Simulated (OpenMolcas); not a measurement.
# SiS: single-point calculation

The run: single-point calculation of SiS (silylene, thioxo-). Method and program: r2SCAN/STO-3G, RKS (OpenMolcas 26.06).

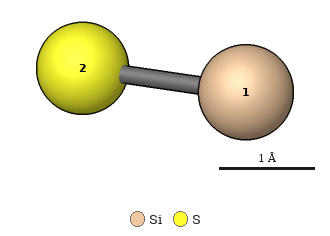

*The structure (ball-and-stick view, seen at a tilt; atoms are numbered from 1 in the order of the input).*

## Input
```
* SSi Kohn-Sham DFT
>>> EXPORT MOLCAS_PRINT=2

&GATEWAY
 BASLIB=$CurrDir
 BASISSET
 Si.STO-3G....
 Si1 0.000000 0.000000 0.000000 angstrom
 End of Basis
 BASISSET
 S.STO-3G....
 S2 0.000000 0.000000 1.929321 angstrom
 End of Basis

&SEWARD
 GRIDINPUT
 Grid=UltraFine
 End of Grid

&SCF
 KSDFT=2
 1.0 MGGA_X_R2SCAN
 1.0 MGGA_C_R2SCAN
 THRESHOLDS=1e-10 1e-07 1e-07 1e-05
 PRORBITALS=1 1
```

Hardware: 1 thread of Arm Neoverse V1, 24 GiB of memory available, shared host.

Run as:
```bash
export MOLCAS_MEM=1860
pymolcas run.inp > run.log
```

## The program's output
```
--- Start Module: gateway ---

                                              &GATEWAY

                       available to each process: 1.9 GB of memory, 1 thread

 Basis Set     1 Label: SI.STO-3G....
 Basis set is read from library:.
 basistype.tbl is not found

 Basis Set     2 Label: S.STO-3G....
 Basis set is read from library:.
 basistype.tbl is not found

++    Symmetry information:
      ---------------------

                    Character Table for C1

                             E
                    a        1  x, y, xy, Rz, z, xz, Ry, yz, Rx, I
--

++    Basis set information:
      ----------------------

      Basis set label: SI.STO-3G.........

      Electronic valence basis set:
      ------------------
      Associated Effective Charge  14.000000 au
      Associated Actual Charge     14.000000 au
      Nuclear Model: Point charge

      Shell  nPrim  nBasis  Cartesian Spherical Contaminant
         s       9       3        X
         p       6       2        X

      Basis set label: S.STO-3G.........

      Electronic valence basis set:
      ------------------
      Associated Effective Charge  16.000000 au
      Associated Actual Charge     16.000000 au
      Nuclear Model: Point charge

      Shell  nPrim  nBasis  Cartesian Spherical Contaminant
         s       9       3        X
         p       6       2        X
--

++    Molecular structure info:
      -------------------------

                    ************************************************
                    **** Cartesian Coordinates / bohr, angstrom ****
                    ************************************************

     Center  Label                x              y              z                     x              y              z
        1      SI1              0.000000       0.000000       0.000000              0.000000       0.000000       0.000000
        2      S2               0.000000       0.000000       3.645888              0.000000       0.000000       1.929321
--

            Nuclear Potential Energy             61.43907373 au

--- Stop Module: gateway /rc=_RC_ALL_IS_WELL_ ---

--- Start Module: seward ---

                                              &SEWARD

                       available to each process: 1.9 GB of memory, 1 thread

               SEWARD will generate:
                  Multipole Moment integrals up to order  2
                  Kinetic Energy integrals
                  Nuclear Attraction integrals (point charge)
                  One-Electron Hamiltonian integrals
                  Velocity integrals
                  Orbital angular momentum around (  0.0000   0.0000   1.9444 )
                  Velocity quadrupole around (  0.0000   0.0000   1.9444 )
                  Two-Electron Repulsion integrals

                   Integrals are discarded if absolute value <: 1.00E-14
                   Integral cutoff threshold is set to       <: 1.00E-16

            Nuclear Potential Energy             61.43907373 au

      Basis set specifications :
      Symmetry species         a
      Basis functions           18

--- Stop Module: seward /rc=_RC_ALL_IS_WELL_ ---

--- Start Module: scf ---

                                                &SCF

                       available to each process: 1.9 GB of memory, 1 thread

 ###############################################################################
 ###     Minimized-density-differences option turned off!                    ###
 ###############################################################################
++    Input section:
      --------------

      Header of the integral files:

      Cartesian coordinates in angstrom:
      -----------------------------------------------------
      No.  Label        X            Y            Z
      -----------------------------------------------------
       1   SI1        0.00000000   0.00000000   0.00000000
       2   S2         0.00000000   0.00000000   1.92932100
      -----------------------------------------------------
      Nuclear repulsion energy =   61.43907373
--

++    Orbital specifications:
      -----------------------

      Symmetry species               1
                                     a
      Frozen orbitals                0
      Occupied orbitals             15
      Secondary orbitals             3
      Deleted orbitals               0
      Total number of orbitals      18
      Number of basis functions     18
--

      Molecular charge                           0.000

      Numerical integration parameters
      --------------------------------
      Radial quadrature type:                         MHL
      Size of radial grid:                            99
      Lebedev angular grid:                           41
      Angular grid pruned with the crowding factor:  1.00E+10
                                 and fading factor:  1.00E+01
      Screening threshold for integral computation:   1.00E-11
      Radial quadrature accuracy:                     1.00E-25
      Maximum batch size:                             128
      AO values are stored on disk
      The same grid will be used for all iterations.

      DFT functional specifications
      -----------------------------
      Using Libxc version: 6.2.2
      Please cite the following reference:
      S. Lehtola, C. Steigemann, M. J.T. Oliveira, and M. A.L. Marques.,  SoftwareX 7, 1–5 (2018) doi:10.1016/j.softx.2017.11.002

++    Optimization specifications:
      ----------------------------

      SCF Algorithm: Conventional
      D(i)-D(i-1) density differences are used
      Number of density matrices in core                 5
      Maximum number of NDDO SCF iterations            400
      Maximum number of HF SCF iterations              400
      Threshold for SCF energy change             1.00E-10
      Threshold for density matrix                1.00E-07
      Threshold for Fock matrix                   1.00E-07
      Threshold for linear dependence             1.00E-09
      Threshold at which DIIS is turned on        1.50E-01
      Maximum depth in the DIIS procedure                5
      Maximum depth in the BFGS Hessian update          30
      Threshold at which QNR/C2DIIS is turned on  7.50E-02
      Threshold for Norm(delta) (QNR/C2DIIS)      1.00E-05
      All orbitals punched on: SCFORB
--

      Input vectors read from INPORB
      Orbital file label: *Guess orbitals

++ Convergence information
                                   [...]      iterations: Energy and convergence statistics

Iter     Tot. [...]      One-elec.       Two-elec.     Energy      Max Dij or  Max Fij      DNorm      TNorm      AccCon     Time
         Energy          Energy          Energy        Change      Delta Norm                                                in Sec.
   1  -679.616813968 -1119.291205450   378.235317755   0.00E+00    9.27E-01*   1.43E-01*    9.01E+00   1.12E+02   None         0.
   2  -677.418066515 -1110.981377859   372.124237617   2.20E+00*   5.43E-01*   9.43E-02*    4.92E+00   1.11E+02   EDIIS        0.
   3  -679.617207255 -1114.816453284   373.760172302  -2.20E+00*   1.07E-01*   5.80E-02*    2.19E+00   1.11E+02   EDIIS        0.
   4  -679.834584882 -1117.303354203   376.029695594  -2.17E-01*   5.63E-02*   1.66E-02*    6.22E-01   1.12E+02   c2DIIS       0.
   5  -679.855033993 -1116.581799086   375.287691366  -2.04E-02*   1.40E-01*   1.95E-02*    2.49E-01   1.12E+02   QNRc2DIIS    0.
   6  -679.832037854 -1117.363209763   376.092098183   2.30E-02*   1.07E-01*   6.63E-02*    5.86E-01   1.12E+02   QNRc2DIIS    0.
   7  -679.856801671 -1116.763632311   375.467756913  -2.48E-02*   2.46E-03*   2.08E-03*    4.55E-01   1.12E+02   QNRc2DIIS    0.
   8  -679.856819689 -1116.755302504   375.459409087  -1.80E-05*   1.82E-03*   9.97E-04*    1.08E-02   1.12E+02   QNRc2DIIS    0.
   9  -679.856824687 -1116.748058502   375.452160089  -5.00E-06*   2.21E-04*   9.69E-05*    7.55E-03   1.12E+02   QNRc2DIIS    0.
  10  -679.856824735 -1116.747248328   375.451349866  -4.81E-08*   2.01E-05*   1.01E-05*    9.42E-04   1.12E+02   QNRc2DIIS    0.
  11  -679.856824735 -1116.747320623   375.451422161  -5.26E-10*   5.51E-07    2.69E-07*    8.54E-05   1.12E+02   QNRc2DIIS    0.
  12  -679.856824735 -1116.747322752   375.451424290   0.00E+00    1.12E-09    5.12E-10     2.31E-06   1.12E+02   QNRc2DIIS    0.

       Convergence after  12 Iterations
--

 *****************************************************************************************************************************
 *                                             SCF/KS-DFT Program, Final results                                             *
 *                                                       Final Results                                                       *
 *****************************************************************************************************************************

::    Total KS-DFT energy                            -679.8568247352
      One-electron energy                           -1116.7473227525
      Two-electron energy                             375.4514242904
      Nuclear repulsion energy                         61.4390737269
      Kinetic energy (interpolated)                   670.6559136057
      Virial theorem                                    1.0137192723
      Total spin, S(S+1)                                0.0000000000
      Total spin, S                                     0.0000000000
      Max non-diagonal density matrix element           0.0000000014
      Max non-diagonal Fock matrix element              0.0000000004

      All orbitals with orbital energies smaller than  E(LUMO)+0.5 are printed

++    Molecular orbitals:
      -------------------

      Title: RKS-DFT orbitals

      Molecular orbitals for symmetry species 1: a

          Orbital            1         2         3         4         5         6         7         8         9        10
          Energy          -87.2592  -64.9303   -7.4230   -5.3566   -5.3504   -5.3504   -4.9208   -3.2082   -3.2082   -3.2045
          Occ. No.          2.0000    2.0000    2.0000    2.0000    2.0000    2.0000    2.0000    2.0000    2.0000    2.0000

          Orbital           11        12        13        14        15        16        17        18
          Energy           -0.5724   -0.2873   -0.1208   -0.1208   -0.1110    0.0689    0.0689    0.3564
          Occ. No.          2.0000    2.0000    2.0000    2.0000    2.0000    0.0000    0.0000    0.0000

--

++    Molecular charges:
      ------------------

      Mulliken charges per centre and basis function type
      ---------------------------------------------------

                SI1     S2
      1s       5.8993  5.9480
      2px      2.5381  3.4619
      2pz      2.8380  3.3147
      2py      2.5381  3.4619
      Total   13.8134 16.1866

      N-E      0.1866 -0.1866

      Total electronic charge=   30.000000

      Total            charge=   -0.000000
--

++    Molecular properties:
      ---------------------

      Charge (e):
                      =   -0.0000
      Dipole Moment (debye):
      Origin of the operator (angstrom)=    0.0000    0.0000    1.0289
                   X=  6.9303E-16               Y= -7.7112E-16               Z= -1.0589E+00           Total=  1.0589E+00
      Quadrupole Moment (debye*angstrom):
      Origin of the operator (angstrom)=    0.0000    0.0000    1.0289
                  XX= -2.0109E+01              XY= -2.6390E-16              XZ= -1.1101E-15              YY= -2.0109E+01
                  YZ=  5.0365E-15              ZZ= -2.3582E+01
      In traceless form (debye*angstrom)
                  XX=  1.7365E+00              XY= -3.9584E-16              XZ= -1.6652E-15              YY=  1.7365E+00
                  YZ=  7.5547E-15              ZZ= -3.4730E+00
--

--- Stop Module: scf /rc=_RC_ALL_IS_WELL_ ---
--- Module scf spent 2 seconds ---

.##################.
.# Happy landing! #.
.##################.

    Timing: Wall=3.10 User=2.40 System=0.69
```

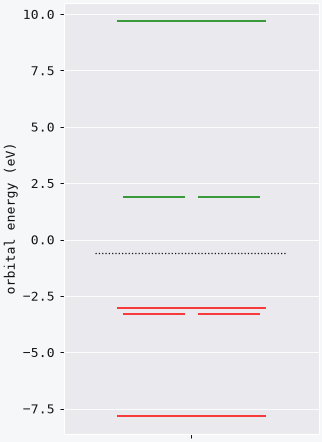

*Orbital energies near the frontier; the dotted line parts filled from empty levels, and levels within 0.02 eV of each other stand side by side.*

Highest filled −3.02 eV, lowest empty 1.87 eV, 4.89 eV apart.

## Summary

| quantity | value |
| --- | --- |
| outcome | converged |
| total energy | −679.856825 hartree |
| basis functions | 18 |
| HOMO | −3.02 eV |
| LUMO | 1.87 eV |
| dipole moment | 1.06 debye |
| wall time | 3.6 s |
| peak memory | 0.37 GiB |
